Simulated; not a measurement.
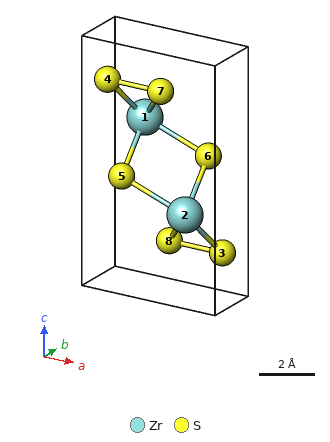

Fig. 1: The starting structure (ball-and-stick view of the cell of the calculation, seen slightly off an axis; atoms are numbered from 1 in the order of the input). An atom can appear more than once, as a periodic image.

**ZrS₃: geometry relaxation (part 1 of 2)**

System: ZrS₃ (P2₁/m, 8 atoms in the cell).
Method: DFT r2SCAN, scalar-relativistic, plane waves, PAW, no spin polarisation.

The structure derives from a Materials Project entry. It belongs to a series of runs on one base structure; here: shear of c along a, cell held, atoms relaxed: -2.0 %. Figures and captions count atoms from 1; the log counts them from 0 in places.

**Input file**
```yaml
crystal:
  lattice:
    - [5.1850642636, 0.0, 0.0]
    - [0.0, 3.649717249, 0.0]
    - [-1.3801375292, 0.0, 9.169373658]
  atoms:
    - { symbol: Zr, position: [0.2870722371, 0.75, 0.6508038026] }
    - { symbol: Zr, position: [0.7129277629, 0.25, 0.3491961974] }
    - { symbol: S, position: [0.8693839262, 0.75, 0.1778290154] }
    - { symbol: S, position: [0.1306160738, 0.25, 0.8221709846] }
    - { symbol: S, position: [0.2368373078, 0.25, 0.4472683308] }
    - { symbol: S, position: [0.7631626922, 0.75, 0.5527316692] }
    - { symbol: S, position: [0.5291752837, 0.25, 0.821874038] }
    - { symbol: S, position: [0.4708247163, 0.75, 0.178125962] }
basis:
  ecutwfc: 500
kpoints:
  mp_grid: { grid: [6, 8, 4] }
hamiltonian:
  xc: r2scan
scf:
  occupations: { method: gaussian, width: 0.02 }
output:
  forces: true
  stress: true
  eigenvalues: true
relax:
  adjacent_minimum: "off"
  f_tol: 0.008
  max_steps: 40
```

Run on 2 threads of Intel Xeon (Sapphire Rapids), 16 GiB of memory available, shared host.

Command:
```bash
dft run input.yaml --threads 2 --pin off --max-ram 5120MiB --backend cpu --events-out ev --progress --plain --runs-dir out
```

**Log**
```
Warning: output.stress: scf.convergence.dr2_threshold = 6.4e-8 eV (the default of a walk held to its f_tol) is looser than the 8e-10 eV advised for a printed stress (1e-10 eV for each atom of the cell: 8). What an SCF threshold leaves in a stress goes as its square root, and in the free energy as the threshold itself, and one threshold admits the most on a small cell: of the crystals measured, under no hybrid functional and no lock of the moments, on runs that ended without the residual-converged pass, on stresses that held no estimate of that error, the worst erred by over 100 MPa in a component at 1e-7 eV an atom and by under 5 at 1e-10. Every solve of this run answers to scf.convergence.dr2_threshold, and the tensor of one is reported: a single SCF on the reported geometry and on this run's grids (its basis.xc_grid and basis.ecutrho_ratio typed), with scf.convergence.dr2_threshold at 8e-10 eV or tighter, prints it and tightens no other solve. Else set scf.convergence.dr2_threshold to 8e-10 eV or tighter. The threshold is an SCF's pass mark: one that does not reach it within its budget of iterations ends unconverged, or closes short of it on a stop that the run arms, and scf.convergence.dr2_threshold's page says what that costs each kind of run
Engine: dft, x86_64-unknown-linux-gnu
Pseudopotentials: kind: paw
Pseudopotential: Zr, paw, valence charge 12, recommended cutoff 500 eV (meta_gga), Zr.paw
Pseudopotential: S, paw, valence charge 6, recommended cutoff 500 eV (meta_gga), S.paw
Functional definition: r2SCAN
  parameter k0 = 0.174
  parameter k1 = 0.065
  parameter a1 = 4.9479
  exchange = r2scan_x(k0 = k0, k1 = k1, a1 = a1)
  correlation = r2scan_c
Crystal: 8 atoms, lattice volume = 173.521 Å³
Basis set: ecut = 500 eV, 4435 PW (Γ), exchange–correlation on 160×108×288 points (64 copies of the dense FFT grid, shifted against one another)
Bands: 38, of which v1, the nominal top of the filled ones, is band 30 counted from 1 (29 counted from 0)
Symmetry: 4 space group operations
Space group: P21/m (ITA 11), of the structure as read, at distance tolerance 5.6e-5 Å
k-points: 70 of 192
Non-local potential: Zr, projectors of the file, l = 0: 3, l = 1: 2, l = 2: 2, l = 3: 2
Non-local potential: S, projectors of the file, l = 0: 2, l = 1: 2, l = 2: 2
PAW form: soft (Blöchl's): semilocal exchange-correlation on the pseudo side does not see the compensation charge
PAW frozen core: Zr, regenerated for the run's functional (the file was generated under x = pbe(κ = 0.804, μ = 0.2195149727645171), c = pbe(β = 0.06672455060314922))
PAW frozen core: S, regenerated for the run's functional (the file was generated under x = pbe(κ = 0.804, μ = 0.2195149727645171), c = pbe(β = 0.06672455060314922))
PAW one-centre angular grid: Zr, 590 points (default); XC on 160 Gauss nodes
PAW one-centre angular grid: S, 302 points (default); XC on 160 Gauss nodes
Initial density: superposition of atomic densities (neutral atoms: chi_scale 0, normalization atom), corrected by the library's trained network
Initial wavefunctions: pseudopotential atomic-orbital guess
Functional: x = r2scan, c = r2scan; τ floored in thin density (d = 2e-4 eV/Å³)
SCF iter   1: F=—  HF=-13836.183200 eV  |F-HF|=—  |Δ(HF+E_count)|=         —  Δρ=8.06e-3  dr2=1.56e-1  dr2_τ=1.05e-1  ethr=1.77e-3  ⟨swp⟩=6.2  Hψ=11674  notcnv=0
preconditioner: auto → Resta (q_TF=auto, 2.286 Å⁻¹)  ε∞=5.3  [insulator: Δε(μ)=1.538 eV  Ē_g=9.051 eV  σ=0.020 eV  W_gap=1.00  n_scr=40 (ndim 8)  ℏωp=18.7 eV  f_vac=0.028  D(μ)=0.00/eV (n_scr^D=0)  ε∞_Penn≈5.3]
SCF iter   2: F=—  HF=-13836.307318 eV  |F-HF|=—  |Δ(HF+E_count)|=   1.24e-1  Δρ=4.34e-3  dr2=2.74e-2  dr2_τ=2.45e-3  ethr=2.60e-4  ⟨swp⟩=4.0  Hψ=5922  notcnv=0  defer=181
SCF iter   3: F=—  HF=-13836.310445 eV  |F-HF|=—  |Δ(HF+E_count)|=   3.13e-3  Δρ=1.18e-3  dr2=1.52e-3  dr2_τ=1.19e-4  ethr=4.57e-5  ⟨swp⟩=3.9  Hψ=5028  notcnv=0  defer=181
SCF iter   4: F=—  HF=-13836.311234 eV  |F-HF|=—  |Δ(HF+E_count)|=   7.89e-4  Δρ=2.01e-4  dr2=1.02e-4  dr2_τ=9.75e-6  ethr=2.53e-6  ⟨swp⟩=2.8  Hψ=4473  notcnv=0  defer=181
SCF iter   5: F=—  HF=-13836.311264 eV  |F-HF|=—  |Δ(HF+E_count)|=   2.99e-5  Δρ=5.89e-5  dr2=8.27e-6  dr2_τ=4.81e-7  ethr=1.71e-7  ⟨swp⟩=2.2  Hψ=3685  notcnv=0  defer=181
SCF iter   6: F=-13836.311267 eV  HF=-13836.311268 eV  |F-HF|=4.22e-7  |Δ(HF+E_count)|=   3.60e-6  Δρ=1.95e-5  dr2=1.05e-6  dr2_τ=5.86e-8  ethr=2.67e-9  ⟨swp⟩=10.6  Hψ=13565  notcnv=0
SCF 1 converged in 6 iterations: F = -13836.311267 eV  dr2 = 1.05e-6
  greatest PAW one-centre occupation: 0.988 electrons in one spin orbital (limit 2), on the Zr atom at site 1 (counted from 0), in its partial waves of l = 0
relax step   1: F+E_penalty+E_count = -13836.31126718 eV  Δ(F+E_penalty+E_count) = +0.000e0 eV  max|allowed force component| = 5.466e-2 eV/Å  Δτ_max = 0.0000 Å  (6 SCF iters, dr2 threshold 1.60e-6 eV, accepted)
Initial density: handed on by an earlier stage of this run
Initial wavefunctions: those handed on with the density
iter 1 solved again at ethr=3.14e-5 eV; its pass at ethr=3.10e-3 eV (dr2=1.88e-2 eV) is discarded
SCF iter   1: F=—  HF=-13836.276225 eV  |F-HF|=—  |Δ(HF+E_count)|=         —  Δρ=4.41e-3  dr2=1.88e-2  dr2_τ=8.16e-2  ethr=3.14e-5  ⟨swp⟩=2.0  Hψ=9986  notcnv=0  defer=180
preconditioner: auto → Resta (q_TF=auto, 2.286 Å⁻¹)  ε∞=5.4  [insulator: Δε(μ)=1.500 eV  Ē_g=8.955 eV  σ=0.020 eV  W_gap=1.00  n_scr=40 (ndim 8)  ℏωp=18.7 eV  f_vac=0.031  D(μ)=0.00/eV (n_scr^D=0)  ε∞_Penn≈5.4]
SCF iter   2: F=—  HF=-13836.310193 eV  |F-HF|=—  |Δ(HF+E_count)|=   3.40e-2  Δρ=2.38e-3  dr2=4.69e-3  dr2_τ=1.66e-4  ethr=3.14e-5  ⟨swp⟩=2.7  Hψ=4628  notcnv=0  defer=180
SCF iter   3: F=—  HF=-13836.310967 eV  |F-HF|=—  |Δ(HF+E_count)|=   7.73e-4  Δρ=3.04e-4  dr2=1.29e-4  dr2_τ=8.65e-6  ethr=7.81e-6  ⟨swp⟩=2.1  Hψ=3837  notcnv=0  defer=180
SCF iter   4: F=—  HF=-13836.311158 eV  |F-HF|=—  |Δ(HF+E_count)|=   1.92e-4  Δρ=9.09e-5  dr2=2.91e-5  dr2_τ=2.47e-6  ethr=2.15e-7  ⟨swp⟩=2.0  Hψ=4016  notcnv=0  defer=180
SCF iter   5: F=—  HF=-13836.311161 eV  |F-HF|=—  |Δ(HF+E_count)|=   2.31e-6  Δρ=3.47e-5  dr2=2.71e-6  dr2_τ=2.54e-7  ethr=4.86e-8  ⟨swp⟩=2.0  Hψ=3562  notcnv=0  defer=180
SCF iter   6: F=—  HF=-13836.311162 eV  |F-HF|=—  |Δ(HF+E_count)|=   1.27e-6  Δρ=1.10e-5  dr2=2.51e-7  dr2_τ=2.58e-8  ethr=4.52e-9  ⟨swp⟩=2.0  Hψ=3600  notcnv=0  defer=180
SCF iter   7: F=-13836.311162 eV  HF=-13836.311162 eV  |F-HF|=2.30e-9  |Δ(HF+E_count)|=   1.38e-7  Δρ=2.60e-6  dr2=1.49e-8  dr2_τ=1.97e-9  ethr=3.11e-10  ⟨swp⟩=10.2  Hψ=11110  notcnv=0
SCF 2 converged in 7 iterations: F = -13836.311162 eV  dr2 = 1.49e-8
relax step   2: F+E_penalty+E_count = -13836.31116209 eV  Δ(F+E_penalty+E_count) = +1.051e-4 eV  max|allowed force component| = 7.813e-2 eV/Å  Δτ_max = 0.0505 Å  (7 SCF iters, dr2 threshold 1.87e-7 eV, rejected (line search))
SCF iter   1: F=—  HF=-13836.277458 eV  |F-HF|=—  |Δ(HF+E_count)|=         —  Δρ=4.40e-3  dr2=1.86e-2  dr2_τ=8.16e-2  ethr=3.14e-4  ⟨swp⟩=4.3  Hψ=6430  notcnv=0  defer=180
preconditioner: auto → Resta (q_TF=auto, 2.286 Å⁻¹)  ε∞=5.4  [insulator: Δε(μ)=1.502 eV  Ē_g=8.955 eV  σ=0.020 eV  W_gap=1.00  n_scr=40 (ndim 8)  ℏωp=18.7 eV  f_vac=0.029  D(μ)=0.00/eV (n_scr^D=0)  ε∞_Penn≈5.4]
SCF iter   2: F=—  HF=-13836.310276 eV  |F-HF|=—  |Δ(HF+E_count)|=   3.28e-2  Δρ=2.39e-3  dr2=4.73e-3  dr2_τ=1.74e-4  ethr=3.11e-5  ⟨swp⟩=2.7  Hψ=5352  notcnv=0  defer=181
SCF iter   3: F=—  HF=-13836.311075 eV  |F-HF|=—  |Δ(HF+E_count)|=   8.00e-4  Δρ=3.19e-4  dr2=1.74e-4  dr2_τ=1.27e-5  ethr=7.88e-6  ⟨swp⟩=2.1  Hψ=3920  notcnv=0  defer=181
SCF iter   4: F=—  HF=-13836.311158 eV  |F-HF|=—  |Δ(HF+E_count)|=   8.30e-5  Δρ=1.07e-4  dr2=3.35e-5  dr2_τ=3.84e-6  ethr=2.90e-7  ⟨swp⟩=2.0  Hψ=4019  notcnv=0  defer=181
SCF iter   5: F=—  HF=-13836.311266 eV  |F-HF|=—  |Δ(HF+E_count)|=   1.07e-4  Δρ=3.69e-5  dr2=3.02e-6  dr2_τ=2.40e-7  ethr=5.58e-8  ⟨swp⟩=2.0  Hψ=3557  notcnv=0  defer=181
SCF iter   6: F=—  HF=-13836.311268 eV  |F-HF|=—  |Δ(HF+E_count)|=   1.62e-6  Δρ=1.42e-5  dr2=3.64e-7  dr2_τ=4.72e-8  ethr=5.04e-9  ⟨swp⟩=2.0  Hψ=3636  notcnv=0  defer=181
SCF iter   7: F=-13836.311268 eV  HF=-13836.311268 eV  |F-HF|=6.55e-9  |Δ(HF+E_count)|=   1.54e-7  Δρ=2.59e-6  dr2=1.48e-8  dr2_τ=1.88e-9  ethr=1.07e-10  ⟨swp⟩=11.1  Hψ=12250  notcnv=0
SCF 3 converged in 7 iterations: F = -13836.311268 eV  dr2 = 1.48e-8
relax step   3: F+E_penalty+E_count = -13836.31126768 eV  Δ(F+E_penalty+E_count) = -5.011e-7 eV  max|allowed force component| = 5.481e-2 eV/Å  Δτ_max = 0.0000 Å  (7 SCF iters, accepted)
SCF iter   1: F=—  HF=-13836.276409 eV  |F-HF|=—  |Δ(HF+E_count)|=         —  Δρ=4.39e-3  dr2=1.85e-2  dr2_τ=8.13e-2  ethr=3.10e-4  ⟨swp⟩=4.2  Hψ=6424  notcnv=0  defer=180
SCF iter   2: F=—  HF=-13836.310193 eV  |F-HF|=—  |Δ(HF+E_count)|=   3.38e-2  Δρ=2.39e-3  dr2=4.74e-3  dr2_τ=1.74e-4  ethr=3.08e-5  ⟨swp⟩=2.6  Hψ=5356  notcnv=0  defer=180
SCF iter   3: F=—  HF=-13836.310987 eV  |F-HF|=—  |Δ(HF+E_count)|=   7.94e-4  Δρ=3.10e-4  dr2=1.65e-4  dr2_τ=1.13e-5  ethr=7.90e-6  ⟨swp⟩=2.1  Hψ=3934  notcnv=0  defer=180
SCF iter   4: F=—  HF=-13836.311167 eV  |F-HF|=—  |Δ(HF+E_count)|=   1.79e-4  Δρ=1.06e-4  dr2=3.24e-5  dr2_τ=3.56e-6  ethr=2.75e-7  ⟨swp⟩=2.0  Hψ=4020  notcnv=0  defer=180
SCF iter   5: F=—  HF=-13836.311172 eV  |F-HF|=—  |Δ(HF+E_count)|=   5.77e-6  Δρ=3.70e-5  dr2=3.14e-6  dr2_τ=2.72e-7  ethr=5.41e-8  ⟨swp⟩=2.0  Hψ=3567  notcnv=0  defer=180
SCF iter   6: F=—  HF=-13836.311174 eV  |F-HF|=—  |Δ(HF+E_count)|=   1.52e-6  Δρ=1.47e-5  dr2=4.10e-7  dr2_τ=5.42e-8  ethr=5.24e-9  ⟨swp⟩=2.0  Hψ=3621  notcnv=0  defer=180
SCF iter   7: F=-13836.311174 eV  HF=-13836.311174 eV  |F-HF|=7.72e-9  |Δ(HF+E_count)|=   1.58e-7  Δρ=2.64e-6  dr2=1.53e-8  dr2_τ=1.70e-9  ethr=3.13e-10  ⟨swp⟩=10.5  Hψ=11390  notcnv=0
SCF 4 converged in 7 iterations: F = -13836.311174 eV  dr2 = 1.53e-8
relax step   4: F+E_penalty+E_count = -13836.31117400 eV  Δ(F+E_penalty+E_count) = +9.368e-5 eV  max|allowed force component| = 7.817e-2 eV/Å  Δτ_max = 0.0505 Å  (7 SCF iters, dr2 threshold 1.88e-7 eV, rejected (line search))
SCF iter   1: F=—  HF=-13836.304479 eV  |F-HF|=—  |Δ(HF+E_count)|=         —  Δρ=2.25e-3  dr2=4.60e-3  dr2_τ=2.08e-2  ethr=8.36e-5  ⟨swp⟩=3.4  Hψ=6112  notcnv=0  defer=181
preconditioner: auto → Resta (q_TF=auto, 2.286 Å⁻¹)  ε∞=5.4  [insulator: Δε(μ)=1.502 eV  Ē_g=8.954 eV  σ=0.020 eV  W_gap=1.00  n_scr=40 (ndim 8)  ℏωp=18.7 eV  f_vac=0.030  D(μ)=0.00/eV (n_scr^D=0)  ε∞_Penn≈5.4]
SCF iter   2: F=—  HF=-13836.313280 eV  |F-HF|=—  |Δ(HF+E_count)|=   8.80e-3  Δρ=1.23e-3  dr2=1.21e-3  dr2_τ=4.34e-5  ethr=7.67e-6  ⟨swp⟩=2.0  Hψ=5279  notcnv=0  defer=181
SCF iter   3: F=—  HF=-13836.313496 eV  |F-HF|=—  |Δ(HF+E_count)|=   2.16e-4  Δρ=1.46e-4  dr2=3.05e-5  dr2_τ=2.58e-6  ethr=2.02e-6  ⟨swp⟩=2.1  Hψ=3600  notcnv=0  defer=181
SCF iter   4: F=—  HF=-13836.313625 eV  |F-HF|=—  |Δ(HF+E_count)|=   1.28e-4  Δρ=4.79e-5  dr2=6.78e-6  dr2_τ=7.38e-7  ethr=5.09e-8  ⟨swp⟩=2.0  Hψ=4019  notcnv=0  defer=181
SCF iter   5: F=—  HF=-13836.313626 eV  |F-HF|=—  |Δ(HF+E_count)|=   1.09e-6  Δρ=1.77e-5  dr2=7.41e-7  dr2_τ=5.84e-8  ethr=1.13e-8  ⟨swp⟩=2.0  Hψ=3588  notcnv=0  defer=181
SCF iter   6: F=-13836.313626 eV  HF=-13836.313626 eV  |F-HF|=3.91e-9  |Δ(HF+E_count)|=   3.57e-7  Δρ=7.02e-6  dr2=9.78e-8  dr2_τ=1.22e-8  ethr=1.67e-10  ⟨swp⟩=10.8  Hψ=13093  notcnv=0
SCF 5 converged in 6 iterations: F = -13836.313626 eV  dr2 = 9.78e-8
relax step   5: F+E_penalty+E_count = -13836.31362598 eV  Δ(F+E_penalty+E_count) = -2.358e-3 eV  max|allowed force component| = 8.709e-3 eV/Å  Δτ_max = 0.0246 Å  (6 SCF iters, dr2 threshold 1.00e-7 eV, accepted)
SCF iter   1: F=—  HF=-13836.313184 eV  |F-HF|=—  |Δ(HF+E_count)|=         —  Δρ=2.57e-4  dr2=1.13e-4  dr2_τ=9.37e-4  ethr=1.12e-6  ⟨swp⟩=2.8  Hψ=7236  notcnv=0  defer=181
preconditioner: auto → Resta (q_TF=auto, 2.286 Å⁻¹)  ε∞=5.4  [insulator: Δε(μ)=1.503 eV  Ē_g=8.952 eV  σ=0.020 eV  W_gap=1.00  n_scr=40 (ndim 8)  ℏωp=18.7 eV  f_vac=0.030  D(μ)=0.00/eV (n_scr^D=0)  ε∞_Penn≈5.4]
SCF iter   2: F=—  HF=-13836.313573 eV  |F-HF|=—  |Δ(HF+E_count)|=   3.90e-4  Δρ=1.45e-4  dr2=2.57e-5  dr2_τ=8.21e-7  ethr=1.89e-7  ⟨swp⟩=2.0  Hψ=5320  notcnv=0  defer=181
SCF iter   3: F=—  HF=-13836.313672 eV  |F-HF|=—  |Δ(HF+E_count)|=   9.87e-5  Δρ=2.34e-5  dr2=8.09e-7  dr2_τ=4.65e-8  ethr=4.28e-8  ⟨swp⟩=2.0  Hψ=3578  notcnv=0  defer=181
SCF iter   4: F=-13836.313673 eV  HF=-13836.313673 eV  |F-HF|=2.03e-8  |Δ(HF+E_count)|=   4.57e-7  Δρ=5.41e-6  dr2=6.36e-8  dr2_τ=4.06e-9  ethr=1.07e-10  ⟨swp⟩=7.1  Hψ=12586  notcnv=0
SCF 6 converged in 4 iterations: F = -13836.313673 eV  dr2 = 6.36e-8
relax step   6: F+E_penalty+E_count = -13836.31367261 eV  Δ(F+E_penalty+E_count) = -4.663e-5 eV  max|allowed force component| = 1.252e-2 eV/Å  Δτ_max = 0.0033 Å  (4 SCF iters, accepted)
SCF iter   1: F=—  HF=-13836.313566 eV  |F-HF|=—  |Δ(HF+E_count)|=         —  Δρ=7.03e-5  dr2=6.61e-6  dr2_τ=4.11e-5  ethr=1.33e-7  ⟨swp⟩=2.0  Hψ=5322  notcnv=0
preconditioner: auto → Resta (q_TF=auto, 2.286 Å⁻¹)  ε∞=5.4  [insulator: Δε(μ)=1.503 eV  Ē_g=8.953 eV  σ=0.020 eV  W_gap=1.00  n_scr=40 (ndim 8)  ℏωp=18.7 eV  f_vac=0.030  D(μ)=0.00/eV (n_scr^D=0)  ε∞_Penn≈5.4]
SCF iter   2: F=—  HF=-13836.313684 eV  |F-HF|=—  |Δ(HF+E_count)|=   1.18e-4  Δρ=3.89e-5  dr2=1.67e-6  dr2_τ=4.47e-8  ethr=1.10e-8  ⟨swp⟩=2.0  Hψ=5318  notcnv=0
SCF iter   3: F=-13836.313684 eV  HF=-13836.313684 eV  |F-HF|=1.12e-8  |Δ(HF+E_count)|=   9.61e-8  Δρ=5.86e-6  dr2=6.26e-8  dr2_τ=4.42e-9  ethr=1.07e-10  ⟨swp⟩=6.7  Hψ=12374  notcnv=0
SCF 7 converged in 3 iterations: F = -13836.313684 eV  dr2 = 6.26e-8
relax step   7: F+E_penalty+E_count = -13836.31368402 eV  Δ(F+E_penalty+E_count) = -1.141e-5 eV  max|allowed force component| = 4.031e-4 eV/Å  Δτ_max = 0.0011 Å  (3 SCF iters, accepted)
iter 1 solved again at ethr=1.04e-10 eV; its pass at ethr=3.10e-3 eV (dr2=6.26e-8 eV) is discarded
SCF iter   1: F=—  HF=-13836.313684 eV  |F-HF|=—  |Δ(HF+E_count)|=         —  Δρ=5.86e-6  dr2=6.26e-8  dr2_τ=4.42e-9  ethr=1.04e-10  ⟨swp⟩=1.0  Hψ=8120  notcnv=0
SCF iter   2: F=-13836.313684 eV  HF=-13836.313684 eV  |F-HF|=6.47e-9  |Δ(HF+E_count)|=   1.98e-8  Δρ=3.49e-6  dr2=2.02e-8  dr2_τ=5.79e-10  ethr=1.04e-10  ⟨swp⟩=4.0  Hψ=8176  notcnv=0
SCF 8 converged in 2 iterations: F = -13836.313684 eV  dr2 = 2.02e-8
```

Time and hardware: the r2SCAN relaxation behind this (8 atoms in its input) took 1.9 min of wall time on 2 threads of Intel Xeon Platinum 8488C (Sapphire Rapids). The machine was shared with other jobs. The program was a development build.
